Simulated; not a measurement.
# Mo2C: further runs on a relaxed guess, part 2 of 2

The task, for Mo2C: see whether it has a gap, which orbitals make up the states near it and how charge is shared, tighten the relaxation and compute its phonons.

DFT PBE, scalar-relativistic, plane waves, PAW.

### 5 Phonons on a q mesh

input.yaml reads:

```yaml
crystal:
  lattice:
    - [3.0593768153, 0.0, 0.0]
    - [-1.5296884076, 2.6494980418, 0.0]
    - [0.0, 0.0, 4.6650856716]
  atoms:
    - { symbol: Mo, position: [0.3333333333, 0.6666666667, 0.2500644127] }
    - { symbol: Mo, position: [0.6666666667, 0.3333333333, 0.7499355873] }
    - { symbol: C, position: [0.0, 0.0, 0.5] }
basis:
  ecutwfc: 420
kpoints:
  mp_grid: { grid: [18, 18, 10] }
hamiltonian:
  xc: pbe
scf:
  occupations: { method: fermi_dirac, width: 0.15 }
output:
  eigenvalues: true
phonons:
  method: dfpt
  eigenvectors: true
  qmesh: [3, 3, 2]
  temperatures: { t_max: 1000, t_step: 100 }
  qpath:
    path:
      - [[0.0, 0.0, 0.0], [0.5, 0.0, 0.0], [0.33333333, 0.33333333, 0.0], [0.0, 0.0, 0.0], [0.0, 0.0, 0.5], [0.5, 0.0, 0.5], [0.33333333, 0.33333333, 0.5], [0.0, 0.0, 0.5]]
      - [[0.5, 0.0, 0.5], [0.5, 0.0, 0.0]]
      - [[0.33333333, 0.33333333, 0.5], [0.33333333, 0.33333333, 0.0]]
    npoints: 8
```

Command:

```sh
dft run input.yaml --threads 1 --pin off --max-ram 2560MiB --backend cpu --events-out ev --progress --plain --runs-dir out
```

Standard output:

```text
Warning: phonons: the dynamical matrix that this run interpolates holds no multipole term above the dipole-dipole one, and a site of this crystal is no centre of inversion, so its interpolated transverse optical and acoustic branches and sound speeds can stay off near Gamma, and the density of states and the thermodynamics with them. What a run solves at a wave vector of phonons.qpoints, Gamma apart, where the deck admits one, is free of this, and under fd what a larger phonons.supercell samples
Warning: RAYON_NUM_THREADS=1 ignored (pool sized by the plan → 1); use --threads N
band count auto-derived: 21 (N_el = 32.0; filled up to band 16; 20 by the electrons, moments and atoms)
Engine: dft, x86_64-unknown-linux-gnu
Pseudopotentials: kind: paw
Pseudopotential: Mo, paw, valence charge 14, recommended cutoff 420 eV (normal), Mo.paw
Pseudopotential: C, paw, valence charge 4, recommended cutoff 420 eV (normal), C.paw
Functional definition: PBE
  parameter kappa = 0.804
  parameter beta = 0.06672455060314922
  exchange = pbe_x(kappa = kappa, mu = beta*pi^2/3)
  correlation = pbe_c(beta = beta)
Crystal: 3 atoms, lattice volume = 37.814 Å³
Basis set: ecut = 420 eV, 735 PW (Γ), exchange–correlation on 48×48×64 points (8 copies of the dense FFT grid, shifted against one another)
Bands: 21, of which v1, the nominal top of the filled ones, is band 16 counted from 1 (15 counted from 0)
Symmetry: 12 space group operations
k-points: 330 of 3240
Non-local potential: Mo, projectors of the file, l = 0: 3, l = 1: 2, l = 2: 2, l = 3: 1
Non-local potential: C, projectors of the file, l = 0: 2, l = 1: 2, l = 2: 1
PAW form: soft (Blöchl's): semilocal exchange-correlation on the pseudo side does not see the compensation charge
PAW one-centre angular grid: Mo, 590 points (default); XC on 64 Gauss nodes
PAW one-centre angular grid: C, 110 points (default); XC on 64 Gauss nodes
Initial density: superposition of atomic densities (neutral atoms: chi_scale 0, normalization atom), corrected by the library's trained network
Initial wavefunctions: pseudopotential atomic-orbital guess
Functional: x = pbe(κ = 0.804, μ = 0.2195149727645171), c = pbe(β = 0.06672455060314922)
SCF iter   1: F=—  HF=-10163.262646 eV  |F-HF|=—  |Δ(HF+E_count)|=         —  Δρ=5.16e-3  dr2=6.71e-3  ethr=1.77e-3  ⟨swp⟩=5.0  Hψ=31557  notcnv=0
preconditioner: auto → none  [metal: Δε(μ)=0.021 eV  Ē_g=6.780 eV  σ=0.150 eV  W_gap=0.04  n_scr=8 (ndim 8)  ℏωp=24.2 eV  f_vac=0.000  D(μ)=1.58/eV (n_scr^D=22)  sad-step TF]
SCF iter   2: F=—  HF=-10163.262485 eV  |F-HF|=—  |Δ(HF+E_count)|=   1.61e-4  Δρ=3.03e-3  dr2=2.40e-3  ethr=2.10e-5  ⟨swp⟩=1.1  Hψ=9682  notcnv=0
SCF iter   3: F=—  HF=-10163.262520 eV  |F-HF|=—  |Δ(HF+E_count)|=   3.55e-5  Δρ=2.90e-4  dr2=3.78e-5  ethr=7.49e-6  ⟨swp⟩=2.0  Hψ=8529  notcnv=0
SCF iter   4: F=—  HF=-10163.262515 eV  |F-HF|=—  |Δ(HF+E_count)|=   4.90e-6  Δρ=1.30e-4  dr2=1.61e-5  ethr=1.18e-7  ⟨swp⟩=2.0  Hψ=11463  notcnv=0
SCF iter   5: F=—  HF=-10163.262511 eV  |F-HF|=—  |Δ(HF+E_count)|=   3.74e-6  Δρ=3.79e-5  dr2=4.65e-7  ethr=5.04e-8  ⟨swp⟩=2.0  Hψ=9245  notcnv=0
SCF iter   6: F=—  HF=-10163.262512 eV  |F-HF|=—  |Δ(HF+E_count)|=   2.44e-7  Δρ=1.09e-5  dr2=5.29e-8  ethr=1.45e-9  ⟨swp⟩=2.5  Hψ=10710  notcnv=0
SCF iter   7: F=—  HF=-10163.262512 eV  |F-HF|=—  |Δ(HF+E_count)|=   2.73e-9  Δρ=2.47e-6  dr2=2.59e-9  ethr=1.65e-10  ⟨swp⟩=2.2  Hψ=9772  notcnv=0
SCF iter   8: F=—  HF=-10163.262512 eV  |F-HF|=—  |Δ(HF+E_count)|=  2.80e-10  Δρ=3.70e-7  dr2=4.45e-11  ethr=8.08e-12  ⟨swp⟩=2.0  Hψ=9646  notcnv=0
SCF iter   9: F=-10163.262512 eV  HF=-10163.262512 eV  |F-HF|=1.82e-12  |Δ(HF+E_count)|=  5.46e-12  Δρ=5.57e-8  dr2=3.01e-13  ethr=1.00e-12  ⟨swp⟩=5.9  Hψ=30433  notcnv=0
SCF 1 converged in 9 iterations: F = -10163.262512 eV  dr2 = 3.01e-13
Initial density: read from a saved state, or passed on in memory by an earlier SCF of this step, an earlier step, the calling program or the single point that the run made first
iter 1 solved again at ethr=5.06e-8 eV; its pass at ethr=3.10e-3 eV (dr2=1.62e-5 eV) is discarded
[... 1 line left out ...]
eigensolver tolerance schedule: the retry pair's looser diagonalisation over-reported the residual by 622050.88 of it (diagonalisation noise at an unbounded share of the residual, at the tolerance the schedule requests for it); recorded, not acted on — ethr = c·dr2/N_el stays at c = 1.0e-1
preconditioner: auto → none  [metal: Δε(μ)=0.021 eV  Ē_g=6.790 eV  σ=0.150 eV  W_gap=0.04  n_scr=8 (ndim 8)  ℏωp=24.2 eV  f_vac=0.000  D(μ)=1.58/eV (n_scr^D=22)]
SCF iter   2: F=—  HF=-10163.262512 eV  |F-HF|=—  |Δ(HF+E_count)|=   3.66e-7  Δρ=2.46e-7  dr2=2.00e-11  ethr=1.00e-12  ⟨swp⟩=3.6  Hψ=17400  notcnv=0
iter 3 did not close the SCF: its close was put off for the readings that it lacked (scf_convergence_deferred on its scf_iter line)
SCF iter   3: F=-10163.262512 eV  HF=-10163.262512 eV  |F-HF|=1.82e-12  |Δ(HF+E_count)|=  1.09e-11  Δρ=1.45e-7  dr2=3.90e-12  ethr=1.00e-12  ⟨swp⟩=1.0  Hψ=6930  notcnv=0
iter 4 did not close the SCF: its close was put off for the readings that it lacked (scf_convergence_deferred on its scf_iter line)
SCF iter   4: F=-10163.262512 eV  HF=-10163.262512 eV  |F-HF|=1.82e-12  |Δ(HF+E_count)|=  5.46e-12  Δρ=1.01e-7  dr2=2.06e-12  ethr=1.00e-12  ⟨swp⟩=1.0  Hψ=6930  notcnv=0
iter 5 did not close the SCF: its close was put off for the readings that it lacked (scf_convergence_deferred on its scf_iter line)
SCF iter   5: F=-10163.262512 eV  HF=-10163.262512 eV  |F-HF|=5.46e-12  |Δ(HF+E_count)|=  3.64e-12  Δρ=4.57e-8  dr2=3.09e-13  ethr=1.00e-12  ⟨swp⟩=1.0  Hψ=6930  notcnv=0
iter 6 did not close the SCF: its close was put off for the readings that it lacked (scf_convergence_deferred on its scf_iter line)
SCF iter   6: F=-10163.262512 eV  HF=-10163.262512 eV  |F-HF|=1.82e-12  |Δ(HF+E_count)|=    0.00e0  Δρ=2.09e-8  dr2=6.93e-14  ethr=1.00e-12  ⟨swp⟩=1.0  Hψ=6930  notcnv=0
SCF iter   7: F=-10163.262512 eV  HF=-10163.262512 eV  |F-HF|=3.64e-12  |Δ(HF+E_count)|=    0.00e0  Δρ=9.20e-9  dr2=1.52e-14  ethr=1.00e-12  ⟨swp⟩=1.0  Hψ=15180  notcnv=0
SCF 2 converged in 7 iterations: F = -10163.262512 eV  dr2 = 1.52e-14
phonons: the bands overlap, so this run is a metal and interpolates without the dipole-dipole term. If the crystal is really an insulator or semiconductor, its LO-TO splitting is missing
NSCF: frozen V_eff on 330 k-points
NSCF: frozen V_eff on 866 k-points
DFPT response loops at q = (0, 0, 0) (fractional): preconditioner auto → Kerker (q_TF=auto, 2.653 Å⁻¹) (partly filled bands, converged f_vac=0.000); β = 1.00, the filter's whole step (`scf.mixing.beta` (0.50) is not read by the response loops under this deck's `scf.mixing.preconditioner`; to damp them name `kerker` or `kerker_dos`, under which they read `scf.mixing.beta`, and type it under 1.00, their step now; both keys bind the ground state too); Broyden in place of MSR1
NSCF: frozen V_eff on 1732 k-points
DFPT response loops at q = (0, 0, -0.5) (fractional): mixed as the last ones told, above
NSCF: frozen V_eff on 3420 k-points
DFPT response loops at q = (0, 0.3333333333333333, 0) (fractional): mixed as the last ones told, above
phonons.qmesh, q = [0.0000, 0.3333, 0.0000]: its response loops start from zero, take more passes and end by a threshold: the memory limit or budget leaves too little room for the subspace of the ground state's own states beside the solves, or none could be made (phonons.method)
NSCF: frozen V_eff on 3420 k-points
DFPT response loops at q = (0, 0.3333333333333333, -0.5) (fractional): mixed as the last ones told, above
phonons.qmesh, q = [0.0000, 0.3333, -0.5000]: its response loops start from zero, take more passes and end by a threshold: the memory limit or budget leaves too little room for the subspace of the ground state's own states beside the solves, or none could be made (phonons.method)
```

Wall time 36 min (1 thread of Intel Xeon Platinum 8259CL at 2.50GHz (Skylake/Cascade Lake), shared host).

The run hit its time limit, so its numbers aren't used.

### 6 Zone-centre modes

Edit input.yaml of step 5 so:

```diff
@@ -22,9 +22 @@
   eigenvectors: true
-  qmesh: [3, 3, 2]
-  temperatures: { t_max: 1000, t_step: 100 }
-  qpath:
-    path:
-      - [[0.0, 0.0, 0.0], [0.5, 0.0, 0.0], [0.33333333, 0.33333333, 0.0], [0.0, 0.0, 0.0], [0.0, 0.0, 0.5], [0.5, 0.0, 0.5], [0.33333333, 0.33333333, 0.5], [0.0, 0.0, 0.5]]
-      - [[0.5, 0.0, 0.5], [0.5, 0.0, 0.0]]
-      - [[0.33333333, 0.33333333, 0.5], [0.33333333, 0.33333333, 0.0]]
-    npoints: 8
```

Command:

```sh
dft run input.yaml --threads 1 --pin off --max-ram 2560MiB --backend cpu --events-out ev --progress --plain --runs-dir out
```

Standard output, cut to the lines that bear on the results:

```text
Warning: RAYON_NUM_THREADS=1 ignored (pool sized by the plan → 1); use --threads N
band count auto-derived: 21 (N_el = 32.0; filled up to band 16; 20 by the electrons, moments and atoms)
[...]
[... 4 set-up lines as earlier in the session ...]
[...]
Crystal: 3 atoms, lattice volume = 37.814 Å³
Basis set: ecut = 420 eV, 735 PW (Γ), exchange–correlation on 48×48×64 points (8 copies of the dense FFT grid, shifted against one another)
Bands: 21, of which v1, the nominal top of the filled ones, is band 16 counted from 1 (15 counted from 0)
[... 1 set-up line as earlier in the session ...]
k-points: 866 of 3240 (irreducible under 2 space group operations, time reversal used)
[...]
SCF converged after 9 iterations
Free energy (F): -10163.262512 eV
[...]
E sigma→0 (E₀):  -10163.202730 eV
Entropy (-TS):   -0.119563 eV (-39.854 meV/atom)
Fermi energy:    19.655059 eV
[...]
--- Band table (eV; the first three rows and the last of 866) ---
[... band rows left out ...]
[...]
--- Phonons (Γ-DFPT): 4 representative perturbations + reference, on 866 of 3240 k-points (Σ response iterations 29) ---
  k mesh reduced under 2 symmetry operations, with k and −k counted as one. Each operation leaves every solved perturbation unchanged. A smaller set is not used because it would not reduce the number of displacements times k-points to solve
  ASR residual: 2.252e-3 → 0.000e0 eV/Å²; symmetrization residual: 4.361e-6 eV/Å²
  ASR residual per site (eV/Å²): 2.25e-3 2.25e-3 1.20e-4
  Γ frequencies (cm⁻¹): 0.00 0.00 0.00 178.78 178.78 283.70 595.55 601.32 601.32
  non-analytic LO–TO correction: not included (Born effective charges unavailable; polar crystals: no LO–TO splitting at Γ)
```

Wall time 7.3 min (1 thread of Intel Xeon Platinum 8259CL at 2.50GHz (Skylake/Cascade Lake), shared host); peak memory 1.8 GiB.

The optical modes at Γ, the three translations left out (i: imaginary):

```
cm⁻¹   meV  modes
 179  22.2      2
 284  35.2      1
 596  73.8      1
 601  74.6      2
```

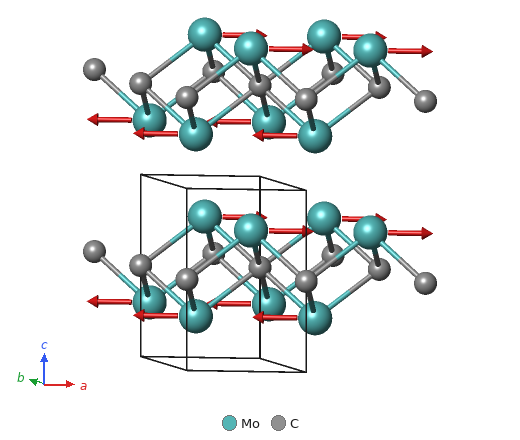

Displacements in the lowest optical mode (179 cm⁻¹), as red arrows in proportion to each atom's move. It is one member of a degenerate level, so its direction within the level is arbitrary.

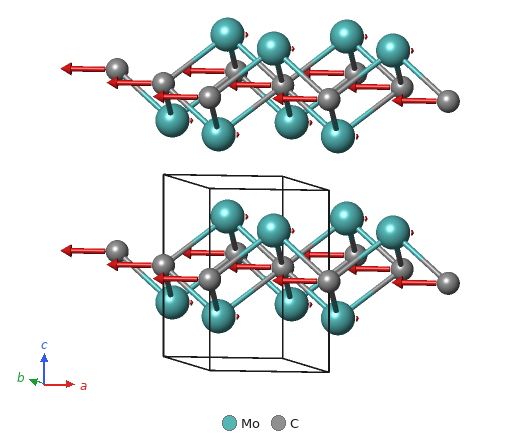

Displacements in the highest mode (601 cm⁻¹), as red arrows in proportion to each atom's move. It is one member of a degenerate level, so its direction within the level is arbitrary.

### 7 Summary of results

This closing draws on all 2 parts.

| quantity | value |
| --- | --- |
| gap | none (metal) |
| states at the Fermi level | 1.44 per eV per cell |
| Bader charges | Mo +0.72, C -1.45 e |
| optical modes at Γ | 179 to 601 cm⁻¹ |

There is no gap at this level. Of the projected weight within 0.25 eV of the Fermi level, the largest part is Mo 4d (93 %). Charge transfer between the atoms is strong (Bader charges up to 1.4 e). All optical modes at Γ are real, so no distortion that keeps the cell lowers the energy to second order; that says nothing of other wave vectors. For a metal these values are sensitive to the k mesh.
